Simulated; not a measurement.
# Monolayer T-CdCl2: surface electronic structure, part 2 of 3

Wanted: the bands by layer, the work function or ionisation potential, and valence spectra of monolayer T-CdCl2.

DFT, PBEsol, plane-wave PAW, default files, scalar-relativistic (the session's first sound run).

So far, gap on the k-mesh (eV): step 2 (relaxing the atoms) 3.99.

## (3) Layer-resolved bands, DOS and potential

The main run: bands along the zone's path, the projected DOS and the planar potential.

File input.yaml:

```yaml
crystal:
  lattice:
    - [3.8500000002, 0.0, 0.0]
    - [-1.9250000001, 3.3341978048, 0.0]
    - [0.0, 0.0, 17.91]
  atoms:
    - { symbol: Cl, position: [0.3333333333, 0.6666666667, 0.5784675729] }
    - { symbol: Cd, position: [0.6666666667, 0.3333333333, 0.5] }
    - { symbol: Cl, position: [0.0, 0.0, 0.4215324271] }
kpoints:
  mp_grid: { grid: [12, 12, 1] }
scf:
  occupations: { method: fermi_dirac, width: 0.02 }
  n_extra_bands: 8
hamiltonian:
  xc: pbesol
  pseudopotentials: { kind: paw }
output:
  forces: true
  write_potential: true
  volumetric_format: []
  efg: { contact_densities: true }
  dos:
    projected: true
    de: 0.05
    e_range: [-30, 12]
    method: { smearing: { sigma: 0.12, scheme: gaussian } }
  eigenstates:
    kpoints:
      - [0.33333333, 0.33333333, 0.0]
      - [0.31666667, 0.31666667, 0.0]
      - [0.3, 0.3, 0.0]
      - [0.28333333, 0.28333333, 0.0]
      - [0.26666667, 0.26666667, 0.0]
      - [0.25, 0.25, 0.0]
      # [... 40 more points ...]
      - [0.36666667, 0.26666667, 0.0]
      - [0.35, 0.3, 0.0]
    e_range: [-8.0, 6.0]
    unfold:
      supercell_matrix: [[1, 0, 0], [0, 1, 0], [0, 0, 1]]
      layers:
        axis: 3
        edges: [0.198194, 0.441149, 0.466499, 0.533501, 0.558851, 0.801806]
```

Launch:

```console
$ dft run input.yaml --threads 4 --pin off --max-ram 10240MiB --backend cpu --events-out ev --progress --plain --runs-dir out
```

Numbers of over 12 decimals in the logs are rounded to 6 here.

The program printed:

```text
[...]
Cd: output.efg is read without spin–orbit coupling, which moves field gradients at and beside such atoms by some per cent and up to a factor of two; PAW files take it under magnetization.noncollinear and magnetization.spin_orbit
[...]
Crystal: 3 atoms, lattice volume = 229.905 Å³
Basis set: ecut = 420 eV, 4511 PW (Γ), exchange–correlation on 54×54×240 points (8 copies of the dense FFT grid, shifted against one another)
Bands: 25, of which v1, the nominal top of the filled ones, is band 17 counted from 1 (16 counted from 0)
Symmetry: 12 space group operations
[...]
k-points: 19 of 144
[...]
SCF iter   1: F=—  HF=-10308.938671 eV  |F-HF|=—  |Δ(HF+E_count)|=         —  Δρ=2.83e-3  dr2=2.31e-2  ethr=1.77e-3  ⟨swp⟩=9.1  Hψ=2868  notcnv=0
[...]
SCF iter   7: F=-10308.930511 eV  HF=-10308.930511 eV  |F-HF|=3.04e-10  |Δ(HF+E_count)|=   1.82e-8  Δρ=8.22e-7  dr2=2.06e-9  ethr=2.94e-10  ⟨swp⟩=15.6  Hψ=3527  notcnv=0
SCF 1 converged in 7 iterations: F = -10308.930511 eV  dr2 = 2.06e-9
[...]
NSCF: frozen V_eff on 48 k-points
WARN: The output density's exchange-correlation potential varies sharply where the density is thin. Do not read a vacuum level from v_tot or v_xc, or from such a field of the output density. On a cell that repeats whose density bears no net charge and no dipole along the vacuum's axis use v_es (v_loc + v_h of the components); under efield.dipole_correction with no amplitude use v_es + v_field, which holds any externa [...]
SCF converged after 7 iterations
Free energy (F): -10308.930511 eV
[...]
Internal energy: -10308.930511 eV  (E = F + TS)
E sigma→0 (E₀):  -10308.930511 eV
Fermi energy:    -2.148050 eV
[...]
--- Forces (eV/Å), atoms counted from 1 ---
  atom   1  Cl     0.00000000    -0.00000000     0.03382199
  atom   2  Cd     0.00000000    -0.00000000     0.00000000
  atom   3  Cl     0.00000000     0.00000000    -0.03382199
  max |Σ_I F_I| component: 1.68e-29 eV/Å
--- PAW observables at the nuclei: V_zz in 10²¹ V/m², potentials from the cell's mean, atoms counted from 1 ---
  atom   1  Cl V_zz =    -3.924481   η = 0.0000   by run symmetry: allowed
            electrostatic potential = -1766.500957 V   contact ρ = 24019.145747 e/Å³
  atom   2  Cd V_zz =    +2.506480   η = 0.0000   by run symmetry: allowed
            electrostatic potential = -7693.651566 V   contact ρ = 1034340.047396 e/Å³
  atom   3  Cl V_zz =    -3.924481   η = 0.0000   by run symmetry: allowed
            electrostatic potential = -1766.500957 V   contact ρ = 24019.145747 e/Å³
--- Band table (eV; the first three rows and the last of 19) ---
  k-point 0: bands = [... 13 lower, -4.7772, -4.7772, -4.1669, -4.1669, -0.1789, 1.9273, 3.5551, 3.6282, ... 4 higher]
  k-point 1: bands = [... 13 lower, -4.8350, -4.7539, -4.3198, -4.1745, 0.0183, 2.1693, 3.5994, 3.7087, ... 4 higher]
  k-point 2: bands = [... 13 lower, -4.9963, -4.7232, -4.6252, -4.1885, 0.4610, 2.6982, 3.6494, 3.9484, ... 4 higher]
  k-point 18: bands = [... 13 lower, -6.2519, -5.9030, -4.4177, -4.4177, 1.2994, 4.4891, 4.4891, 5.4607, ... 4 higher]
```

Wall time 4.9 s (4 threads of Arm Neoverse V1, shared host); peak memory 0.61 GiB; 18 s of CPU time.

Reading the cycles: dr2 is the Hartree energy of the density residual (eV), the measure of convergence; HF is the Harris–Foulkes estimate of the energy, which meets the free energy F at convergence.

This step gave:

- free energy: -10308.9305 eV
- Fermi energy: -2.148 eV
- zero of energy: valence-band maximum
- share of occupied states in no projected shell: 0.0072 of the occupied states in the window

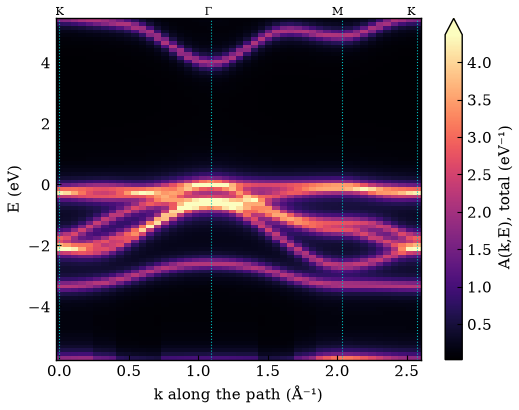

A(k,E), total over k along the path and E. Zero: valence-band maximum.

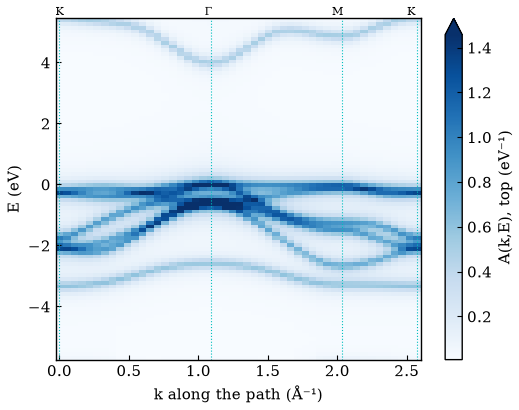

A(k,E), top over k along the path and E. Zero: valence-band maximum.

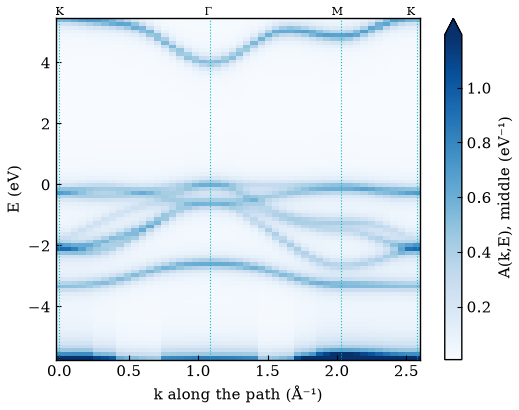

A(k,E), middle over k along the path and E. Zero: valence-band maximum.

Peaks of A(k,E) at the labelled points: for each region the eleven nearest the zero at most, each over 6 % of that point's highest, and the highest may be left out; weight and spread sum the levels within three half widths or 0.3 eV, so near peaks share levels. Peaks of the spectral function, the first 40 of 43 rows:

```csv
point,weight on,E (eV),A (1/eV),weight near the peak,rms spread of levels (eV)
K,total,-3.32,2.233,1,0
K,total,-2.08,4.648,3,0.165
K,total,-1.76,2.884,3,0.165
K,total,-0.24,4.286,2,0
K,total,5.46,2.124,1,0
K,top,-3.32,0.606,0.272,0
K,top,-2.08,1.39,0.97,0.171
K,top,-1.74,1.03,0.97,0.171
K,top,-0.24,1.353,0.631,0
K,top,5.46,0.521,0.245,0
K,middle,-3.32,0.503,0.221,0
K,middle,-2.08,0.968,0.483,0.099
K,middle,-0.24,0.699,0.325,0
K,middle,5.46,0.691,0.326,0
Γ,total,-2.6,2.178,1,0
Γ,total,-0.62,6.598,3,0.004
Γ,total,0,4.62,2,0
Γ,total,3.98,2.146,1,0
Γ,top,-2.6,0.554,0.253,0
Γ,top,-0.62,2.32,1.055,0.004
Γ,top,0,1.651,0.717,0
Γ,top,3.98,0.502,0.233,0
Γ,middle,-2.6,0.613,0.284,0
Γ,middle,-0.62,0.569,0.251,0.005
Γ,middle,0,0.603,0.267,0
Γ,middle,3.98,0.528,0.248,0
M,total,-3.28,2.29,1,0
M,total,-2.66,2.324,1,0
M,total,-1.48,2.754,2,0.135
M,total,-1.26,2.757,2,0.135
M,total,-0.1,3.863,2,0.052
M,total,4.86,2.139,1,0
M,top,-3.28,0.601,0.26,0
M,top,-2.66,0.74,0.323,0
M,top,-1.48,0.922,0.661,0.135
M,top,-1.26,0.892,0.661,0.135
M,top,-0.08,1.266,0.653,0.051
M,top,4.86,0.517,0.241,0
M,middle,-3.28,0.608,0.269,0
M,middle,-2.66,0.375,0.152,0
```

The DOS has structure finer than the step of the table below, so its rows give means over 2 eV, whole bins alone (the curve runs from -15.4 to 9.44 eV). Peaks (eV: height): total -13.1: 10.9, -6.0: 20.9, -1.3: 4.79, -0.2: 10.5; Cl 3p -3.3: 2.84, -1.3: 4.60, -0.2: 9.81; Cd 4d -6.0: 20.1; Cl 3s -13.1: 10.5; Cd 5s -13.4: 0.274, -3.3: 1.22, 5.0: 1.93.

* holds the states left over by the projection beside any projected weight of its own. The DOS by E, zero at the valence-band maximum; means over each step; values in states/eV/cell:

```csv
E (eV),total,Cl 3p,Cd 4d,Cl 3s,Cd 5s,Cd 5p*
-14,1.32,0.00687,0.0208,1.22,0.0688,3.5e-4
-12,0.681,0.00175,0.0173,0.658,0.00303,1.6e-4
-10,0,0,0,0,0,0
-8,0,0,0,0,0,0
-6,5.00,0.213,4.74,0.0367,0.00705,0.00559
-4,0.669,0.438,0.0268,0.0160,0.184,0.00404
-2,2.72,2.48,0.0603,0.0268,0.0740,0.0704
0,2.62,2.46,0.132,0.00142,8.9e-4,0.0171
2,0,0,0,0,0,0
4,0.371,0.103,3.4e-4,0.0219,0.224,0.0213
6,0.812,0.189,3.6e-4,0.0143,0.381,0.228
8,2.26,0.0315,3.1e-4,0.00230,0.0147,2.21
```

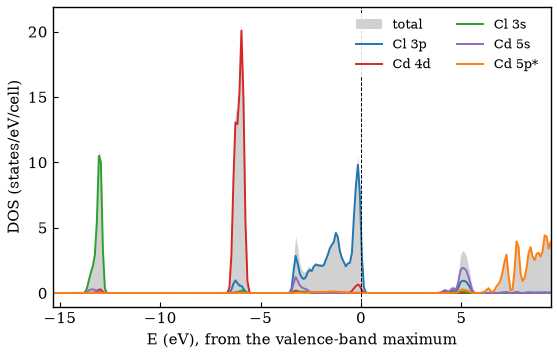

DOS, plotted against E.

Sums over each group's atoms; a table of it gives point samples, which can step over narrow peaks. Table of DOS of the group by E, zero at the valence-band maximum; values in states/eV:

```
E (eV)  layer 2: Cd 4d  layer 1: Cl 3p  layer 3: Cl 3p  layer 1: Cl 3s  layer 3: Cl 3s  layer 2: Cd 5s
  -5.0               0               0               0               0               0               0
  -2.5          0.0390           0.867           0.867          0.0148          0.0148          0.0557
   0.0           0.341            2.46            2.46          7.0e-4          7.0e-4          5.3e-4
   2.5               0               0               0               0               0               0
   5.0         0.00201           0.388           0.388          0.0435          0.0435            1.60
   7.5          5.3e-5         0.00320         0.00320          3.0e-4          3.0e-4         0.00437
```

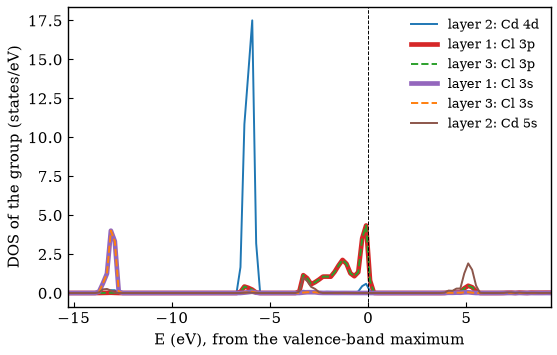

DOS of the group against E.

This run's widths, added to any smearing of the DOS itself: Gaussian 0.6 eV, Lorentzian 0.2 eV plus 0.03 an eV of depth. The intensity by binding energy, zero at the valence-band maximum; values in % of the maximum within 13 eV:

```csv
binding energy (eV),21.2 eV,40.8 eV,900 eV,1486.7 eV,5414.7 eV
0,80.3,4.74,11.2,9.93,8.86
2,49.7,2.30,6.46,5.70,5.48
4,5.48,2.09,2.53,2.51,2.94
6,66.0,98.4,98.4,98.4,98.4
8,1.69,2.18,2.26,2.28,2.42
10,0.458,0.532,0.706,0.752,1.14
12,-,0.567,2.09,2.55,6.17
14,-,0.625,3.04,3.76,9.59
```

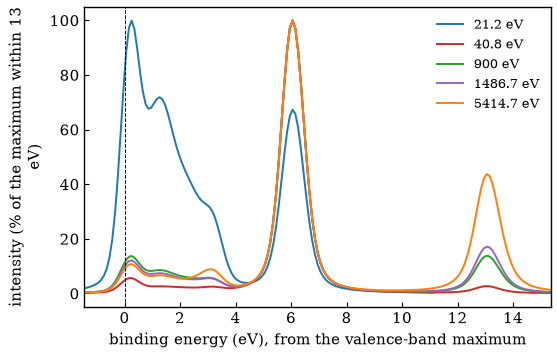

Intensity, plotted against binding energy.

Maxima picked by a test of local sharpness, so broad peaks and shoulders can be missing; peaks within 0.45 eV of a curve's cut are left out. Valence peaks, by row:

```
photon energy (eV)  binding energy (eV)  height (% of the maximum within 13 eV)  main shell  its share (%)
              21.2                6.081                                   67.38       Cd 4d           88.1
              21.2                1.281                                   71.85       Cl 3p          98.91
              21.2               0.2311                                     100       Cl 3p           97.8
              40.8                6.031                                     100       Cd 4d          99.79
              40.8               0.2311                                   5.645       Cd 4d          64.45
               900                13.08                                   13.83       Cl 3s          92.85
               900                6.031                                     100       Cd 4d          98.83
               900               0.2311                                   13.74       Cl 3p          73.47
              1487                13.08                                   17.16       Cl 3s          93.99
              1487                6.031                                     100       Cd 4d          98.87
              1487                3.031                                   5.582       Cl 3p          47.84
              1487               0.2311                                   12.12       Cl 3p          69.82
              5415                13.08                                    43.8       Cl 3s          96.32
              5415                6.031                                     100       Cd 4d          98.17
              5415                3.081                                   8.878       Cd 5s          43.53
              5415               0.2311                                   10.79       Cl 3p          65.25
```

From the valence-band maximum. Table of planar mean, electrostatic potential by z:

| z (Å) | planar mean, electrostatic potential (eV) |
| --- | --- |
| 0 | 7.95 |
| 1 | 7.95 |
| 2 | 7.95 |
| 3 | 7.95 |
| 4 | 7.95 |
| 5 | 7.95 |
| 6 | 7.76 |
| 7 | 2.36 |
| 8 | -2.04 |
| 9 | -2.81 |
| 10 | -2.33 |
| 11 | 3.57 |
| 12 | 7.81 |
| 13 | 7.95 |
| 14 | 7.95 |
| 15 | 7.95 |
| 16 | 7.95 |
| 17 | 7.95 |

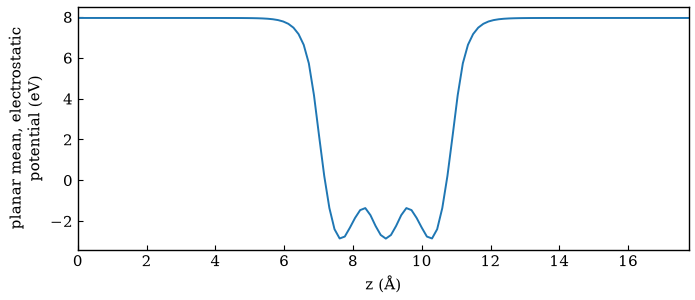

Planar mean, electrostatic potential against z.

The intensity has structure finer than the step of the table below, so its rows give means over 2 eV, whole bins alone (the curve runs from -15.4 to 1.44 eV). Peaks (eV: height): Cl K-beta -0.3: 99.8; Cl K-beta, E along x -0.3: 85.6; Cl K-beta, E along y -0.3: 85.6; Cl K-beta, E along z -0.3: 128; Cl L2,3 -13.1: 99.6.

Shapes are the site's partial DOS without matrix elements, which overweights lines from ligand s bands. Intensity against emission energy less the core level's binding energy, zero at the valence-band maximum; means over each step; values in % of the unpolarised maximum:

```csv
emission energy less the core level's binding energy (eV),Cl K-beta,"Cl K-beta, E along x","Cl K-beta, E along y","Cl K-beta, E along z","Cl L2,3"
-14,0.338,0.263,0.263,0.487,27.4
-12,0.403,0.359,0.359,0.491,19.8
-10,0.550,0.563,0.563,0.524,0.927
-8,1.37,1.47,1.47,1.17,0.347
-6,5.98,6.41,6.41,5.12,1.08
-4,14.1,15.5,15.5,11.2,0.561
-2,58.1,60.8,60.8,52.7,0.764
0,59.5,54.1,54.1,70.4,0.0980
```

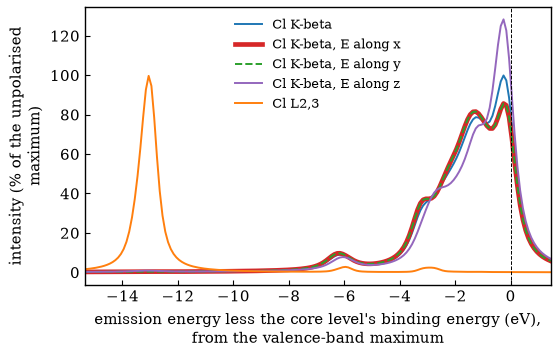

Intensity against emission energy less the core level's binding energy.

Sums over each group's atoms; left-over states aren't shared out by site. Site centres, by row:

```
  group  element  shell  occupied states  centre of occupied part (eV)  centre up to the window's top (eV)
layer 1       Cl     3s            1.958                        -12.72                              -12.38
layer 1       Cl     3p            5.608                        -1.441                              -1.051
layer 2       Cd     5s           0.6755                         -5.33                               1.433
layer 2       Cd     4d             9.99                        -5.899                              -5.896
layer 3       Cl     3s            1.958                        -12.72                              -12.38
layer 3       Cl     3p            5.608                        -1.441                              -1.051
```

Window up to 9.4 eV. Shell moments, by row:

```csv
element,shell,occupied states an atom,centre of occupied part (eV),rms width of occupied part (eV),centre up to the window's top (eV),rms width up to the window's top (eV)
Cl,3s,1.958,-12.72,1.807,-12.38,3.034
Cl,3p,5.608,-1.441,1.439,-1.051,2.142
Cd,5s,0.6755,-5.33,4.191,1.433,5.59
Cd,5p*,0.1953,-1.935,1.512,8.069,1.913
Cd,4d,9.99,-5.899,1.237,-5.896,1.251
```

Shapes are the site's partial DOS without matrix elements, which overweights lines from ligand s bands. Emission peaks, by row:

```
                line  energy (eV)  height (%)
           Cl K-beta       -6.131       8.938
           Cl K-beta       -1.231       78.78
           Cl K-beta      -0.2311         100
Cl K-beta, E along x       -6.181       9.701
Cl K-beta, E along x       -1.281       81.64
Cl K-beta, E along x      -0.2311       85.96
Cl K-beta, E along y       -6.181       9.701
Cl K-beta, E along y       -1.281       81.64
Cl K-beta, E along y      -0.2311       85.96
Cl K-beta, E along z       -6.031       7.738
Cl K-beta, E along z      -0.2811       128.5
             Cl L2,3       -13.03         100
```

The spectra weight each projected shell by its atomic cross section (Dirac–Hartree–Slater) and angular factor, for linear light with the analyser at 54.7° from the polarisation. Broadening, on top of any smearing of the DOS itself: a Gaussian of 0.6 eV and a Lorentzian of 0.2 eV plus 0.03 times the binding energy (full widths), Fermi edge at 300 K. Each atom is damped by exp[−depth/(λ cos θ)], θ = 0° from the normal, λ from the universal curve. Curves are cut 10 eV under the photon energy, above any shell that the free atom's threshold puts out of reach, or at the lower edge of the window: 11.2 eV at 21.2 eV, 15.4 eV at 40.8 eV, 15.4 eV at 900 eV, 15.4 eV at 1486.7 eV and 15.4 eV at 5414.7 eV. A star in tables and legends marks shells that hold the states left over by the projection (0.7 % of the filled ones), a stand-in for orbitals that the files don't project on. Dipole terms alone, which is rough above 3 keV; no background, satellites or final-state effects.

How the area divides among the shells (%):

```csv
shell,21.2 eV,40.8 eV,900 eV,1486.7 eV,5414.7 eV
Cl 3s,0.0,2.0,11.2,13.9,29.6
Cl 3p,76.3,3.7,14.7,12.2,8.3
Cd 5s,0.0,0.1,0.5,0.7,2.8
Cd 4d,23.6,94.3,73.7,73.1,59.1
```

Cross sections used, in Mb an electron:

```csv
shell,21.2 eV,40.8 eV,900 eV,1486.7 eV,5414.7 eV
Cl 3s,-,0.19,0.0035,0.0012,5.8e-5
Cl 3p,2.7,0.12,0.0016,3.8e-4,5.6e-6
Cd 5s,0.0084,0.029,8.8e-4,3.6e-4,3.2e-5
Cd 4d,0.96,3.6,0.0091,0.0026,4.5e-5
```

Regions along c: top from 10.0 to 14.4 Å, middle from 8.4 to 9.6 Å.

States with weight above 0.08 nearest the zero at K of the zone, within the window kept, -6.0 to 5.5 eV (levels that the program groups as degenerate share a row):

```csv
E (eV),"weight, total","weight, top","weight, middle"
-5.94,2.00,0.04,1.83
-5.90,1.00,0.03,0.71
-3.33,1.00,0.27,0.22
-2.08,2.00,0.59,0.44
-1.74,1.00,0.38,0.04
-0.25,2.00,0.63,0.33
```

States with weight above 0.08 nearest the zero at Γ of the zone, within the window kept, -6.0 to 5.5 eV (levels that the program groups as degenerate share a row):

```
E (eV)  weight, total  weight, top  weight, middle
 -5.95           2.00         0.02            1.69
 -2.59           1.00         0.25            0.28
 -0.62           1.00         0.30            0.14
 -0.61           2.00         0.76            0.11
  0.00           2.00         0.72            0.27
  3.99           1.00         0.23            0.25
```

States with weight above 0.08 nearest the zero at M of the zone, within the window kept, -6.0 to 5.5 eV (levels that the program groups as degenerate share a row):

```csv
E (eV),"weight, total","weight, top","weight, middle"
-5.97,1.00,0.05,0.69
-5.83,1.00,0.00,0.93
-5.77,1.00,0.03,0.80
-3.29,1.00,0.26,0.27
-2.66,1.00,0.32,0.15
-1.50,1.00,0.34,0.11
-1.23,1.00,0.32,0.16
-0.14,1.00,0.28,0.20
-0.04,1.00,0.37,0.11
4.86,1.00,0.24,0.32
```

The largest force component on a free atom is 0.034 eV/Å, a little over the usual target of 0.03 eV/Å.

[end of part 2 of 3]

[Logs are printed without paths, hosts, clocks, repeated set-up lines and the standing remarks that a program may print on its own settings, such as how far it seeks lower states.]

[Hosts, paths, dates, database ids (printed as entryN), source tags and the programs' standing remarks are cut or masked in the printed files.]

[Maps of the electrostatic potential energy from the program leave out the sawtooth potential of an applied field or a dipole correction, so their vacuum need not be flat; work functions include it.]
